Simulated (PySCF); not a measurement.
# C2H6BOS− (SMILES O=S1C[BH2-]C1) at PBE0/3-21G

Aim: the vertical singlet–triplet gap of C2H6BOS− at PBE0/3-21G, from 2 runs. Input form: a Python script.

The results are computed with PySCF 2.14.0.

### Step 1. Starting point

C2H6BOS−: 11 atoms, total charge -1, spin state singlet. SMILES: `O=S1C[BH2-]C1`. Geometry: relaxed at GFN2-xTB.

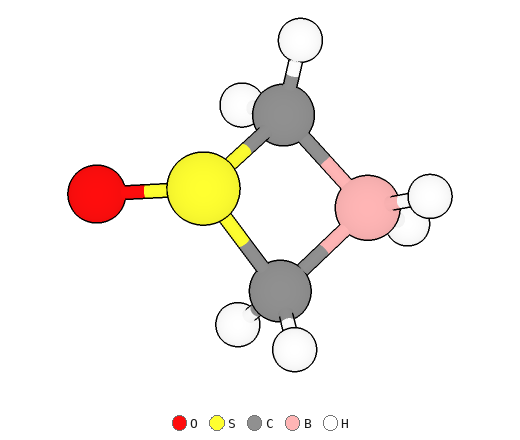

Viewed from a chosen angle; oxygen red, sulfur yellow, carbon grey, boron pink, hydrogen white.

### Step 2. A single-point energy at PBE0/3-21G

The input, job.py:

```python
from pyscf import gto, dft

mol = gto.M(
    atom=[
    ('O', (-0.501450, 2.370210, -0.740100)),
    ('S', (0.454980, 1.217410, -0.620860)),
    ('C', (0.349650, 0.455620, 1.036880)),
    ('B', (0.188660, -1.034020, 0.333220)),
    ('C', (-0.361930, -0.353690, -1.071560)),
    ('H', (1.216800, 0.717850, 1.649550)),
    ('H', (-0.547720, 0.842940, 1.519740)),
    ('H', (1.263910, -1.566850, 0.174810)),
    ('H', (-0.593770, -1.777710, 0.882970)),
    ('H', (-0.033600, -0.704130, -2.054570)),
    ('H', (-1.435530, -0.167620, -1.110080)),
],
    basis='3-21g',
    spin=0,
    max_memory=1860,
    charge=-1,
    verbose=4,
)

mf = dft.RKS(mol, xc='pbe0')
mf.conv_tol = 1e-10
mf.grids.level = 4
mf.kernel()
if not mf.converged:
    mf = mf.newton().run(mf.mo_coeff, mf.mo_occ)

e_final = mf.e_tot
print('E = %.10f Eh' % e_final)
```

Started as:

```console
$ OMP_NUM_THREADS=1 python job.py
```

The program printed:

```text
PySCF version 2.14.0

[INPUT] num. atoms = 11
[INPUT] num. electrons = 48
[INPUT] charge = -1
[INPUT] spin (= nelec alpha-beta = 2S) = 0
[INPUT] symmetry False subgroup None
[INPUT] Mole.unit = angstrom
[INPUT] Symbol           X                Y                Z      unit          X                Y                Z       unit  Magmom
[INPUT]  1 O     -0.501450000000   2.370210000000  -0.740100000000 AA   -0.947603165163   4.479047757705  -1.398586304791 Bohr   0.0
[INPUT]  2 S      0.454980000000   1.217410000000  -0.620860000000 AA    0.859787592155   2.300571481307  -1.173255361697 Bohr   0.0
[INPUT]  3 C      0.349650000000   0.455620000000   1.036880000000 AA    0.660742739454   0.860997016874   1.959419224039 Bohr   0.0
[INPUT]  4 B      0.188660000000  -1.034020000000   0.333220000000 AA    0.356515730660  -1.954014607323   0.629694539228 Bohr   0.0
[INPUT]  5 C     -0.361930000000  -0.353690000000  -1.071560000000 AA   -0.683948576264  -0.668377232997  -2.024954926039 Bohr   0.0
[INPUT]  6 H      1.216800000000   0.717850000000   1.649550000000 AA    2.299418748371   1.356539898519   3.117197728776 Bohr   0.0
[INPUT]  7 H     -0.547720000000   0.842940000000   1.519740000000 AA   -1.035040792947   1.592925739441   2.871892380547 Bohr   0.0
[INPUT]  8 H      1.263910000000  -1.566850000000   0.174810000000 AA    2.388443746099  -2.960917378275   0.330343023835 Bohr   0.0
[INPUT]  9 H     -0.593770000000  -1.777710000000   0.882970000000 AA   -1.122062680983  -3.359385028901   1.668571476207 Bohr   0.0
[INPUT] 10 H     -0.033600000000  -0.704130000000  -2.054570000000 AA   -0.063494797785  -1.330612856090  -3.882574603748 Bohr   0.0
[INPUT] 11 H     -1.435530000000  -0.167620000000  -1.110080000000 AA   -2.712758543597  -0.316755893000  -2.097747176357 Bohr   0.0

nuclear repulsion = 228.905484200446
number of shells = 39
number of NR pGTOs = 105
number of NR cGTOs = 61
basis = 3-21g
ecp = {}

******** <class 'pyscf.dft.rks.RKS'> ********
method = RKS
initial guess = minao
damping factor = 0
level_shift factor = 0
DIIS = <class 'pyscf.scf.diis.CDIIS'>
diis_start_cycle = 1
diis_space = 8
diis_damp = 0
SCF conv_tol = 1e-10
SCF conv_tol_grad = None
SCF max_cycles = 50
direct_scf = True
direct_scf_tol = 1e-13
XC library pyscf.dft.libxc version 7.0.0
    S. Lehtola, C. Steigemann, M. J.T. Oliveira, and M. A.L. Marques.,  SoftwareX 7, 1–5 (2018)
XC functionals = pbe0
radial grids:
    Treutler-Ahlrichs [JCP 102, 346 (1995); DOI:10.1063/1.469408] (M4) radial grids

becke partition: Becke, JCP 88, 2547 (1988); DOI:10.1063/1.454033
pruning grids: <function nwchem_prune>
grids dens level: 4
symmetrized grids: False
atomic radii adjust function: <function treutler_atomic_radii_adjust>
small_rho_cutoff = 0
Set gradient conv threshold to 1e-05
Initial guess from minao.
tot grids = 236520
init E= -575.02013880776
  HOMO = -0.279107870890359  LUMO = -0.0202575738844302  gap/eV = 7.04368
cycle= 1 E= -574.502546713212  delta_E= 0.518  |g|= 0.905  |ddm|= 3.58
  HOMO = 0.140537675955839  LUMO = 0.298891756581521  gap/eV = 4.30903
cycle= 2 E= -573.844913470166  delta_E= 0.658  |g|= 1.96  |ddm|= 5.51
  HOMO = -0.0117231313907653  LUMO = 0.256182987240194  gap/eV = 7.29010
cycle= 3 E= -574.638871057821  delta_E= -0.794  |g|= 0.396  |ddm|= 4.86
  HOMO = -0.0133445588633063  LUMO = 0.242440016883902  gap/eV = 6.96025
cycle= 4 E= -574.681604234824  delta_E= -0.0427  |g|= 0.0976  |ddm|= 0.803
  HOMO = -0.0145919529480194  LUMO = 0.244411621988302  gap/eV = 7.04785
cycle= 5 E= -574.683879886935  delta_E= -0.00228  |g|= 0.0256  |ddm|= 0.13
  HOMO = -0.0147765908938005  LUMO = 0.245498943664973  gap/eV = 7.08246
cycle= 6 E= -574.684057149015  delta_E= -0.000177  |g|= 0.00604  |ddm|= 0.0366
  HOMO = -0.0155208393201867  LUMO = 0.245412764537464  gap/eV = 7.10037
cycle= 7 E= -574.68406759871  delta_E= -1.04e-05  |g|= 0.000408  |ddm|= 0.015
  HOMO = -0.0155538773558326  LUMO = 0.245389824759104  gap/eV = 7.10064
cycle= 8 E= -574.684067662384  delta_E= -6.37e-08  |g|= 0.000184  |ddm|= 0.00158
  HOMO = -0.0155309372061345  LUMO = 0.245403014890418  gap/eV = 7.10037
cycle= 9 E= -574.684067671631  delta_E= -9.25e-09  |g|= 4.61e-05  |ddm|= 0.000324
  HOMO = -0.0155349666714604  LUMO = 0.24539616553052  gap/eV = 7.10030
cycle= 10 E= -574.684067672125  delta_E= -4.94e-10  |g|= 1.63e-05  |ddm|= 7.53e-05
  HOMO = -0.0155317778305366  LUMO = 0.24539846647932  gap/eV = 7.10027
cycle= 11 E= -574.684067672208  delta_E= -8.34e-11  |g|= 2.52e-06  |ddm|= 3.36e-05
  HOMO = -0.0155320446476175  LUMO = 0.245398374944562  gap/eV = 7.10028
Extra cycle  E= -574.684067672212  delta_E= -3.41e-12  |g|= 2.83e-06  |ddm|= 8.85e-06
converged SCF energy = -574.684067672212
E = -574.6840676722 Eh
```

It took 4.5 s on 1 thread of AMD EPYC 9R45 (Zen 5), shared host; peak memory 0.33 GiB.

### Step 3. The triplet

The input, calc.py:

```python
from pyscf import gto, dft

mol = gto.M(
    atom='''
O       -0.501450       2.370210      -0.740100
S        0.454980       1.217410      -0.620860
C        0.349650       0.455620       1.036880
B        0.188660      -1.034020       0.333220
C       -0.361930      -0.353690      -1.071560
H        1.216800       0.717850       1.649550
H       -0.547720       0.842940       1.519740
H        1.263910      -1.566850       0.174810
H       -0.593770      -1.777710       0.882970
H       -0.033600      -0.704130      -2.054570
H       -1.435530      -0.167620      -1.110080
''',
    basis='3-21g',
    charge=-1,
    spin=2,
    verbose=3,
    max_memory=1860,
)

calc0 = dft.UKS(mol, xc='pbe0')
calc0.grids.level = 4
calc0.conv_tol = 1e-10
calc0.kernel()
if not calc0.converged:
    calc0 = calc0.newton().run(calc0.mo_coeff, calc0.mo_occ)

e_final = calc0.e_tot
print('E(%s) = %.9f' % ('PBE0', e_final))
```

Started as:

```console
$ OMP_NUM_THREADS=1 python calc.py
```

The program printed:

```text
WARN: HOMO -0.0202575738844284 >= LUMO -0.279107870890358

WARN: HOMO 0.2072401878462 >= LUMO 0.152339225070178

WARN: HOMO 0.176005712758522 >= LUMO 0.0493000442056433

WARN: HOMO 0.162416533848198 >= LUMO 0.0557224294070582

WARN: HOMO 0.159519757761673 >= LUMO 0.0577589065081092

WARN: HOMO 0.160885046354589 >= LUMO 0.0601394533336772

WARN: HOMO 0.160581863866705 >= LUMO 0.0599973709849748

WARN: HOMO 0.160473795113902 >= LUMO 0.0600844573596819

WARN: HOMO 0.160601107007208 >= LUMO 0.060206269906816

WARN: HOMO 0.160552785000921 >= LUMO 0.0601442776689454

WARN: HOMO 0.160556499699464 >= LUMO 0.0601472408582575

WARN: HOMO 0.160558684512964 >= LUMO 0.0601496953058862

WARN: HOMO 0.160557840070672 >= LUMO 0.0601482608462494

WARN: HOMO 0.160557465516477 >= LUMO 0.060148237212752

WARN: HOMO 0.160557613022448 >= LUMO 0.0601482368843711

WARN: HOMO 0.160557586766667 >= LUMO 0.0601483881343481

WARN: HOMO 0.160557522487021 >= LUMO 0.0601482777458169

WARN: HOMO 0.160557466498899 >= LUMO 0.0601482376979332

WARN: HOMO 0.160557615261083 >= LUMO 0.0601484583835896

converged SCF energy = -574.504042100776  <S^2> = 2.0068058  2S+1 = 3.0045338
E(PBE0) = -574.504042101
```

It took 10 s on 1 thread of AMD EPYC 9R45 (Zen 5), shared host; peak memory 0.36 GiB.

### Step 4. Outcome

At PBE0/3-21G:

| quantity | value |
| --- | --- |
| singlet: total energy | -574.68407 Eh |
| singlet: HOMO energy | -0.42 eV |
| singlet: LUMO energy | 6.68 eV |
| singlet: HOMO–LUMO gap (to an unbound level, set by the basis) | 7.10 eV |
| triplet: total energy | -574.50404 Eh |
| triplet: HOMO energy (highest over α and β) | 4.37 eV |
| triplet: ⟨S²⟩ | 2.007 |
| vertical energy of the triplet above the singlet | 4.899 eV |

**Reading.** At this shape the triplet lies 4.90 eV (113 kcal/mol) above the singlet. For an anion a state so high probably lies above electron detachment. Mulliken charges (singlet) run from -0.94 on C5 to +0.95 on S2; they depend strongly on the basis. Mulliken charges (triplet) run from -0.91 on C3 to +0.78 on S2; they depend strongly on the basis. The HOMO (triplet) lies at positive energy, 4.37 eV; only total energies tell whether the electron is bound.
